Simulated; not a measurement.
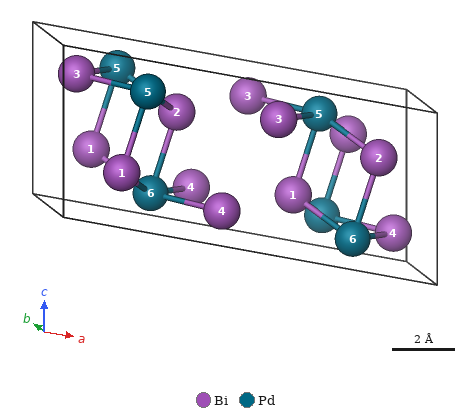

**Figure 1.** The starting structure (ball-and-stick view of the cell 2 times as large as that of the calculation, set on its symmetry axes, seen slightly off an axis; atoms are numbered from 1 in the order of the input). An atom can appear more than once, as a periodic image.

## Run report: Bi₂Pd, geometry relaxation (part 1 of 2)

- system: Bi₂Pd (C2/m, 6 atoms in the cell)
- method: DFT r2SCAN, scalar-relativistic, plane waves, PAW, no spin polarisation

The structure derives from an entry of the Crystallography Open Database. It belongs to a series of runs on one base structure; here: the database's cell, atoms relaxed. Figures and captions count atoms from 1; the log counts them from 0 in places.

What the program printed:
```
Warning: output.stress: scf.convergence.dr2_threshold = 1e-7 eV (the SCF's general default) is looser than the 6e-10 eV advised for a printed stress (1e-10 eV for each atom of the cell: 6). What an SCF threshold leaves in a stress goes as its square root, and in the free energy as the threshold itself, and one threshold admits the most on a small cell: of the crystals measured, under no hybrid functional and no lock of the moments, on runs that ended without the residual-converged pass, on stresses that held no estimate of that error, the worst erred by over 100 MPa in a component at 1e-7 eV an atom and by under 5 at 1e-10. Every solve of this run answers to scf.convergence.dr2_threshold, and the tensor of one is reported: a single SCF on the reported geometry and on this run's grids (its basis.xc_grid and basis.ecutrho_ratio typed), with scf.convergence.dr2_threshold at 6e-10 eV or tighter, prints it and tightens no other solve. Else set scf.convergence.dr2_threshold to 6e-10 eV or tighter. The threshold is an SCF's pass mark: one that does not reach it within its budget of iterations ends unconverged, or closes short of it on a stop that the run arms, and scf.convergence.dr2_threshold's page says what that costs each kind of run
Engine: dft, x86_64-unknown-linux-gnu
Pseudopotentials: kind: paw
Pseudopotential: Bi, paw, valence charge 15, recommended cutoff 500 eV (meta_gga), Bi.paw
Pseudopotential: Pd, paw, valence charge 18, recommended cutoff 500 eV (meta_gga), Pd.paw
Functional definition: r2SCAN
  parameter k0 = 0.174
  parameter k1 = 0.065
  parameter a1 = 4.9479
  exchange = r2scan_x(k0 = k0, k1 = k1, a1 = a1)
  correlation = r2scan_c
Crystal: 6 atoms, lattice volume = 149.684 Å³
Basis set: ecut = 500 eV, 3807 PW (Γ), exchange–correlation on 200×200×180 points (64 copies of the dense FFT grid, shifted against one another)
Bands: 58, of which v1, the nominal top of the filled ones, is band 48 counted from 1 (47 counted from 0)
Symmetry: 4 space group operations
Space group: C2/m (ITA 12), of the structure as read, at distance tolerance 5.3e-5 Å
k-points: 172 of 600
Non-local potential: Bi, projectors of the file, l = 0: 2, l = 1: 2, l = 2: 2, l = 3: 2
Non-local potential: Pd, projectors of the file, l = 0: 2, l = 1: 2, l = 2: 2, l = 3: 1
PAW form: soft (Blöchl's): semilocal exchange-correlation on the pseudo side does not see the compensation charge
PAW frozen core: Bi, regenerated for the run's functional (the file was generated under x = pbe(κ = 0.804, μ = 0.2195149727645171), c = pbe(β = 0.06672455060314922))
PAW frozen core: Pd, regenerated for the run's functional (the file was generated under x = pbe(κ = 0.804, μ = 0.2195149727645171), c = pbe(β = 0.06672455060314922))
PAW one-centre angular grid: Bi, 590 points (default); XC on 160 Gauss nodes
PAW one-centre angular grid: Pd, 590 points (default); XC on 160 Gauss nodes
Initial density: superposition of atomic densities (neutral atoms: chi_scale 0, normalization atom), corrected by the library's trained network
Initial wavefunctions: pseudopotential atomic-orbital guess
Functional: x = r2scan, c = r2scan; τ floored in thin density (d = 2e-4 eV/Å³)
SCF iter   1: F=—  HF=-63616.795395 eV  |F-HF|=—  |Δ(HF+E_count)|=         —  Δρ=7.53e-3  dr2=6.72e-2  dr2_τ=2.07e-2  ethr=1.77e-3  ⟨swp⟩=7.8  Hψ=39978  notcnv=0  defer=99
preconditioner: auto → Kerker (q_TF=auto, 2.534 Å⁻¹)  [metal: Δε(μ)=0.004 eV  Ē_g=17.993 eV  σ=0.100 eV  W_gap=0.03  n_scr=38 (ndim 8)  ℏωp=27.1 eV  f_vac=0.001  D(μ)=2.57/eV (n_scr^D=12)]
SCF iter   2: F=—  HF=-63616.835951 eV  |F-HF|=—  |Δ(HF+E_count)|=   4.06e-2  Δρ=3.98e-3  dr2=1.25e-2  dr2_τ=1.48e-3  ethr=7.00e-5  ⟨swp⟩=2.0  Hψ=14162  notcnv=0  defer=129
SCF iter   3: F=—  HF=-63616.837222 eV  |F-HF|=—  |Δ(HF+E_count)|=   1.27e-3  Δρ=1.80e-3  dr2=5.35e-3  dr2_τ=1.88e-4  ethr=1.30e-5  ⟨swp⟩=2.8  Hψ=17990  notcnv=0  defer=129
SCF iter   4: F=—  HF=-63616.837805 eV  |F-HF|=—  |Δ(HF+E_count)|=   5.82e-4  Δρ=4.46e-4  dr2=5.38e-4  dr2_τ=1.36e-5  ethr=5.58e-6  ⟨swp⟩=2.0  Hψ=12636  notcnv=0  defer=129
SCF iter   5: F=—  HF=-63616.837985 eV  |F-HF|=—  |Δ(HF+E_count)|=   1.80e-4  Δρ=2.02e-4  dr2=9.03e-5  dr2_τ=1.44e-6  ethr=5.61e-7  ⟨swp⟩=2.0  Hψ=12690  notcnv=0  defer=129
SCF iter   6: F=—  HF=-63616.837993 eV  |F-HF|=—  |Δ(HF+E_count)|=   8.10e-6  Δρ=4.80e-5  dr2=7.62e-6  dr2_τ=2.08e-7  ethr=9.40e-8  ⟨swp⟩=2.0  Hψ=12541  notcnv=0  defer=129
SCF iter   7: F=-63616.837994 eV  HF=-63616.837994 eV  |F-HF|=2.36e-7  |Δ(HF+E_count)|=   9.83e-7  Δρ=1.58e-5  dr2=9.66e-7  dr2_τ=1.22e-8  ethr=2.60e-9  ⟨swp⟩=10.9  Hψ=47680  notcnv=0
SCF 1 converged in 7 iterations: F = -63616.837994 eV  dr2 = 9.66e-7
  greatest PAW one-centre occupation: 1.003 electrons in one spin orbital (limit 2), on the Pd atom at site 5 (counted from 0), in its partial waves of l = 0
relax step   1: F+E_penalty+E_count = -63616.83799385 eV  Δ(F+E_penalty+E_count) = +0.000e0 eV  max|allowed force component| = 4.059e-1 eV/Å  Δτ_max = 0.0000 Å  (7 SCF iters, dr2 threshold 2.50e-6 eV, accepted)
Initial density: handed on by an earlier stage of this run
Initial wavefunctions: those handed on with the density
iter 1 solved again at ethr=2.96e-5 eV; its pass at ethr=3.10e-3 eV (dr2=2.85e-2 eV) is discarded
SCF iter   1: F=—  HF=-63616.054805 eV  |F-HF|=—  |Δ(HF+E_count)|=         —  Δρ=5.67e-3  dr2=2.82e-2  dr2_τ=1.42e0  ethr=2.96e-5  ⟨swp⟩=2.0  Hψ=32596  notcnv=0  defer=514
preconditioner: auto → Kerker (q_TF=auto, 2.534 Å⁻¹)  [metal: Δε(μ)=0.001 eV  Ē_g=17.920 eV  σ=0.100 eV  W_gap=0.01  n_scr=38 (ndim 8)  ℏωp=27.1 eV  f_vac=0.002  D(μ)=2.64/eV (n_scr^D=12)]
SCF iter   2: F=—  HF=-63616.866733 eV  |F-HF|=—  |Δ(HF+E_count)|=   8.12e-1  Δρ=4.07e-3  dr2=1.94e-2  dr2_τ=9.23e-4  ethr=2.94e-5  ⟨swp⟩=3.0  Hψ=19985  notcnv=0  defer=514
SCF iter   3: F=—  HF=-63616.865500 eV  |F-HF|=—  |Δ(HF+E_count)|=   1.23e-3  Δρ=2.24e-3  dr2=5.44e-3  dr2_τ=4.67e-4  ethr=2.02e-5  ⟨swp⟩=2.0  Hψ=11070  notcnv=0  defer=514
SCF iter   4: F=—  HF=-63616.866183 eV  |F-HF|=—  |Δ(HF+E_count)|=   6.82e-4  Δρ=9.32e-4  dr2=1.59e-3  dr2_τ=2.17e-4  ethr=5.67e-6  ⟨swp⟩=2.1  Hψ=15492  notcnv=0  defer=514
SCF iter   5: F=—  HF=-63616.866023 eV  |F-HF|=—  |Δ(HF+E_count)|=   1.60e-4  Δρ=2.19e-4  dr2=5.08e-5  dr2_τ=1.77e-6  ethr=1.66e-6  ⟨swp⟩=2.0  Hψ=11667  notcnv=0  defer=514
SCF iter   6: F=-63616.866057 eV  HF=-63616.866056 eV  |F-HF|=1.14e-6  |Δ(HF+E_count)|=   3.37e-5  Δρ=5.36e-5  dr2=6.06e-6  dr2_τ=1.60e-7  ethr=1.07e-8  ⟨swp⟩=10.1  Hψ=49424  notcnv=0
SCF 2 converged in 6 iterations: F = -63616.866057 eV  dr2 = 6.06e-6
relax step   2: F+E_penalty+E_count = -63616.86605745 eV  Δ(F+E_penalty+E_count) = -2.806e-2 eV  max|allowed force component| = 1.321e-1 eV/Å  Δτ_max = 0.0722 Å  (6 SCF iters, dr2 threshold 1.03e-5 eV, accepted)
SCF iter   1: F=—  HF=-63616.792492 eV  |F-HF|=—  |Δ(HF+E_count)|=         —  Δρ=1.23e-3  dr2=2.93e-3  dr2_τ=8.97e-2  ethr=4.68e-5  ⟨swp⟩=4.1  Hψ=26962  notcnv=0  defer=509
preconditioner: auto → Kerker (q_TF=auto, 2.534 Å⁻¹)  [metal: Δε(μ)=0.008 eV  Ē_g=17.933 eV  σ=0.100 eV  W_gap=0.04  n_scr=38 (ndim 8)  ℏωp=27.1 eV  f_vac=0.002  D(μ)=2.48/eV (n_scr^D=12)]
SCF iter   2: F=—  HF=-63616.872925 eV  |F-HF|=—  |Δ(HF+E_count)|=   8.04e-2  Δρ=7.35e-4  dr2=5.95e-4  dr2_τ=1.96e-5  ethr=3.05e-6  ⟨swp⟩=2.0  Hψ=19503  notcnv=0  defer=509
SCF iter   3: F=—  HF=-63616.873047 eV  |F-HF|=—  |Δ(HF+E_count)|=   1.22e-4  Δρ=4.69e-4  dr2=2.23e-4  dr2_τ=1.22e-5  ethr=6.20e-7  ⟨swp⟩=2.4  Hψ=12689  notcnv=0  defer=509
SCF iter   4: F=—  HF=-63616.873140 eV  |F-HF|=—  |Δ(HF+E_count)|=   9.33e-5  Δρ=1.83e-4  dr2=5.61e-5  dr2_τ=6.94e-6  ethr=2.33e-7  ⟨swp⟩=2.0  Hψ=12903  notcnv=0  defer=509
SCF iter   5: F=—  HF=-63616.873143 eV  |F-HF|=—  |Δ(HF+E_count)|=   3.42e-6  Δρ=5.20e-5  dr2=6.93e-6  dr2_τ=2.22e-7  ethr=5.84e-8  ⟨swp⟩=2.0  Hψ=12076  notcnv=0  defer=509
SCF iter   6: F=—  HF=-63616.873145 eV  |F-HF|=—  |Δ(HF+E_count)|=   1.87e-6  Δρ=1.89e-5  dr2=1.34e-6  dr2_τ=1.23e-8  ethr=7.22e-9  ⟨swp⟩=2.0  Hψ=12901  notcnv=0  defer=509
SCF iter   7: F=-63616.873145 eV  HF=-63616.873146 eV  |F-HF|=2.36e-7  |Δ(HF+E_count)|=   2.54e-7  Δρ=1.07e-5  dr2=3.83e-7  dr2_τ=2.32e-9  ethr=1.14e-9  ⟨swp⟩=10.9  Hψ=41507  notcnv=0
SCF 3 converged in 7 iterations: F = -63616.873145 eV  dr2 = 3.83e-7
relax step   3: F+E_penalty+E_count = -63616.87314527 eV  Δ(F+E_penalty+E_count) = -7.088e-3 eV  max|allowed force component| = 5.209e-2 eV/Å  Δτ_max = 0.0301 Å  (7 SCF iters, dr2 threshold 1.09e-6 eV, accepted)
SCF iter   1: F=—  HF=-63616.848012 eV  |F-HF|=—  |Δ(HF+E_count)|=         —  Δρ=9.84e-4  dr2=8.23e-4  dr2_τ=3.84e-2  ethr=5.36e-6  ⟨swp⟩=3.0  Hψ=25433  notcnv=0  defer=515
preconditioner: auto → Kerker (q_TF=auto, 2.534 Å⁻¹)  [metal: Δε(μ)=0.010 eV  Ē_g=17.934 eV  σ=0.100 eV  W_gap=0.05  n_scr=38 (ndim 8)  ℏωp=27.1 eV  f_vac=0.002  D(μ)=2.51/eV (n_scr^D=12)]
SCF iter   2: F=—  HF=-63616.874745 eV  |F-HF|=—  |Δ(HF+E_count)|=   2.67e-2  Δρ=6.69e-4  dr2=5.79e-4  dr2_τ=1.73e-5  ethr=8.57e-7  ⟨swp⟩=2.0  Hψ=19815  notcnv=0  defer=515
SCF iter   3: F=—  HF=-63616.874689 eV  |F-HF|=—  |Δ(HF+E_count)|=   5.58e-5  Δρ=3.88e-4  dr2=1.77e-4  dr2_τ=1.30e-5  ethr=6.03e-7  ⟨swp⟩=1.9  Hψ=10455  notcnv=0  defer=515
SCF iter   4: F=—  HF=-63616.874699 eV  |F-HF|=—  |Δ(HF+E_count)|=   9.53e-6  Δρ=9.72e-5  dr2=8.54e-6  dr2_τ=4.55e-7  ethr=1.85e-7  ⟨swp⟩=2.0  Hψ=13107  notcnv=0  defer=515
SCF iter   5: F=—  HF=-63616.874701 eV  |F-HF|=—  |Δ(HF+E_count)|=   1.97e-6  Δρ=5.43e-5  dr2=4.86e-6  dr2_τ=2.47e-7  ethr=8.89e-9  ⟨swp⟩=2.1  Hψ=16765  notcnv=0  defer=515
SCF iter   6: F=—  HF=-63616.874700 eV  |F-HF|=—  |Δ(HF+E_count)|=   1.14e-7  Δρ=2.63e-5  dr2=1.09e-6  dr2_τ=1.86e-8  ethr=5.06e-9  ⟨swp⟩=2.0  Hψ=10930  notcnv=0  defer=515
SCF iter   7: F=-63616.874701 eV  HF=-63616.874701 eV  |F-HF|=1.34e-8  |Δ(HF+E_count)|=   1.28e-7  Δρ=4.82e-6  dr2=3.81e-8  dr2_τ=1.83e-9  ethr=2.99e-10  ⟨swp⟩=9.7  Hψ=45816  notcnv=0
SCF 4 converged in 7 iterations: F = -63616.874701 eV  dr2 = 3.81e-8
relax step   4: F+E_penalty+E_count = -63616.87470056 eV  Δ(F+E_penalty+E_count) = -1.555e-3 eV  max|allowed force component| = 3.007e-2 eV/Å  Δτ_max = 0.0120 Å  (7 SCF iters, dr2 threshold 2.87e-7 eV, accepted)
SCF iter   1: F=—  HF=-63616.812738 eV  |F-HF|=—  |Δ(HF+E_count)|=         —  Δρ=1.51e-3  dr2=2.01e-3  dr2_τ=8.80e-2  ethr=2.28e-5  ⟨swp⟩=3.0  Hψ=24578  notcnv=0  defer=514
preconditioner: auto → Kerker (q_TF=auto, 2.534 Å⁻¹)  [metal: Δε(μ)=0.018 eV  Ē_g=17.932 eV  σ=0.100 eV  W_gap=0.10  n_scr=38 (ndim 8)  ℏωp=27.1 eV  f_vac=0.002  D(μ)=2.52/eV (n_scr^D=12)]
SCF iter   2: F=—  HF=-63616.875338 eV  |F-HF|=—  |Δ(HF+E_count)|=   6.26e-2  Δρ=1.04e-3  dr2=1.19e-3  dr2_τ=4.69e-5  ethr=2.09e-6  ⟨swp⟩=2.0  Hψ=19825  notcnv=0  defer=509
SCF iter   3: F=—  HF=-63616.875287 eV  |F-HF|=—  |Δ(HF+E_count)|=   5.06e-5  Δρ=5.81e-4  dr2=3.48e-4  dr2_τ=3.04e-5  ethr=1.24e-6  ⟨swp⟩=2.1  Hψ=10990  notcnv=0  defer=509
SCF iter   4: F=—  HF=-63616.875338 eV  |F-HF|=—  |Δ(HF+E_count)|=   5.10e-5  Δρ=2.20e-4  dr2=8.71e-5  dr2_τ=1.00e-5  ethr=3.62e-7  ⟨swp⟩=2.0  Hψ=17028  notcnv=0  defer=509
SCF iter   5: F=—  HF=-63616.875342 eV  |F-HF|=—  |Δ(HF+E_count)|=   3.79e-6  Δρ=7.01e-5  dr2=5.10e-6  dr2_τ=1.93e-7  ethr=9.08e-8  ⟨swp⟩=2.0  Hψ=11694  notcnv=0  defer=509
SCF iter   6: F=—  HF=-63616.875345 eV  |F-HF|=—  |Δ(HF+E_count)|=   3.06e-6  Δρ=1.95e-5  dr2=8.35e-7  dr2_τ=1.80e-8  ethr=5.31e-9  ⟨swp⟩=2.0  Hψ=12904  notcnv=0  defer=509
SCF iter   7: F=-63616.875346 eV  HF=-63616.875346 eV  |F-HF|=4.55e-9  |Δ(HF+E_count)|=   2.74e-7  Δρ=8.74e-6  dr2=9.66e-8  dr2_τ=4.06e-9  ethr=1.46e-10  ⟨swp⟩=10.7  Hψ=47915  notcnv=0
SCF 5 converged in 7 iterations: F = -63616.875346 eV  dr2 = 9.66e-8
relax step   5: F+E_penalty+E_count = -63616.87534559 eV  Δ(F+E_penalty+E_count) = -6.450e-4 eV  max|allowed force component| = 1.235e-2 eV/Å  Δτ_max = 0.0172 Å  (7 SCF iters, dr2 threshold 1.41e-7 eV, accepted)
SCF iter   1: F=—  HF=-63616.873824 eV  |F-HF|=—  |Δ(HF+E_count)|=         —  Δρ=1.95e-4  dr2=4.77e-5  dr2_τ=1.97e-3  ethr=8.44e-7  ⟨swp⟩=3.2  Hψ=22869  notcnv=0  defer=509
preconditioner: auto → Kerker (q_TF=auto, 2.534 Å⁻¹)  [metal: Δε(μ)=0.017 eV  Ē_g=17.930 eV  σ=0.100 eV  W_gap=0.10  n_scr=38 (ndim 8)  ℏωp=27.1 eV  f_vac=0.002  D(μ)=2.49/eV (n_scr^D=12)]
SCF iter   2: F=—  HF=-63616.875406 eV  |F-HF|=—  |Δ(HF+E_count)|=   1.58e-3  Δρ=1.32e-4  dr2=2.12e-5  dr2_τ=7.14e-7  ethr=4.97e-8  ⟨swp⟩=2.1  Hψ=19835  notcnv=0  defer=509
SCF iter   3: F=—  HF=-63616.875407 eV  |F-HF|=—  |Δ(HF+E_count)|=   5.97e-7  Δρ=8.18e-5  dr2=7.61e-6  dr2_τ=4.36e-7  ethr=2.21e-8  ⟨swp⟩=1.4  Hψ=10508  notcnv=0  defer=509
SCF iter   4: F=—  HF=-63616.875408 eV  |F-HF|=—  |Δ(HF+E_count)|=   1.61e-6  Δρ=2.56e-5  dr2=1.43e-6  dr2_τ=1.44e-7  ethr=7.93e-9  ⟨swp⟩=2.0  Hψ=16021  notcnv=0  defer=509
SCF iter   5: F=—  HF=-63616.875408 eV  |F-HF|=—  |Δ(HF+E_count)|=   1.04e-7  Δρ=8.46e-6  dr2=1.36e-7  dr2_τ=4.13e-9  ethr=1.49e-9  ⟨swp⟩=2.0  Hψ=11672  notcnv=0  defer=509
SCF iter   6: F=-63616.875408 eV  HF=-63616.875408 eV  |F-HF|=1.17e-8  |Δ(HF+E_count)|=   6.08e-8  Δρ=2.75e-6  dr2=3.10e-8  dr2_τ=5.70e-10  ethr=1.04e-10  ⟨swp⟩=9.4  Hψ=36776  notcnv=0
SCF 6 converged in 6 iterations: F = -63616.875408 eV  dr2 = 3.10e-8
relax step   6: F+E_penalty+E_count = -63616.87540811 eV  Δ(F+E_penalty+E_count) = -6.252e-5 eV  max|allowed force component| = 1.343e-3 eV/Å  Δτ_max = 0.0042 Å  (6 SCF iters, accepted)
iter 1 solved again at ethr=3.23e-11 eV; its pass at ethr=3.10e-3 eV (dr2=3.10e-8 eV) is discarded
SCF iter   1: F=—  HF=-63616.875408 eV  |F-HF|=—  |Δ(HF+E_count)|=         —  Δρ=2.75e-6  dr2=3.10e-8  dr2_τ=5.70e-10  ethr=3.23e-11  ⟨swp⟩=2.0  Hψ=29425  notcnv=0
SCF iter   2: F=-63616.875408 eV  HF=-63616.875408 eV  |F-HF|=4.23e-9  |Δ(HF+E_count)|=   1.74e-9  Δρ=1.93e-6  dr2=1.55e-8  dr2_τ=1.49e-10  ethr=3.23e-11  ⟨swp⟩=3.1  Hψ=22387  notcnv=0
SCF 7 converged in 2 iterations: F = -63616.875408 eV  dr2 = 1.55e-8
```

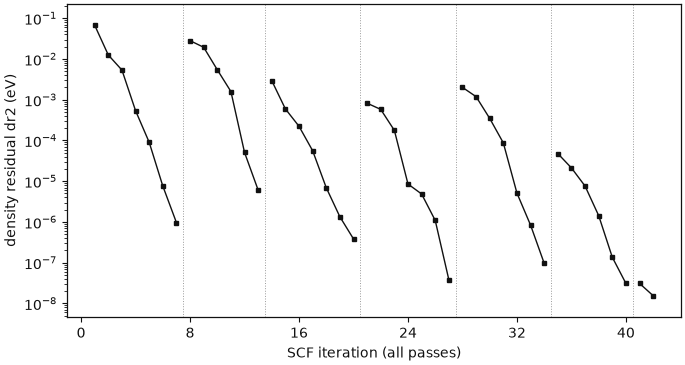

**Figure 2.** Convergence of the self-consistent field: density residual dr2 against the SCF iteration. Dotted lines part the SCF passes that the log prints in full.

A run of the r2SCAN relaxation behind this (6 atoms in its input) took 7.1 min of wall time on 2 threads of virtual AMD Turin (Zen 5), with a peak memory of 1.7 GiB. Launch command: `dft run input.yaml --threads 2 --pin off --max-ram 5120MiB --backend cpu --events-out ev --progress --plain --runs-dir out`. The host was shared, and the program was a development build.
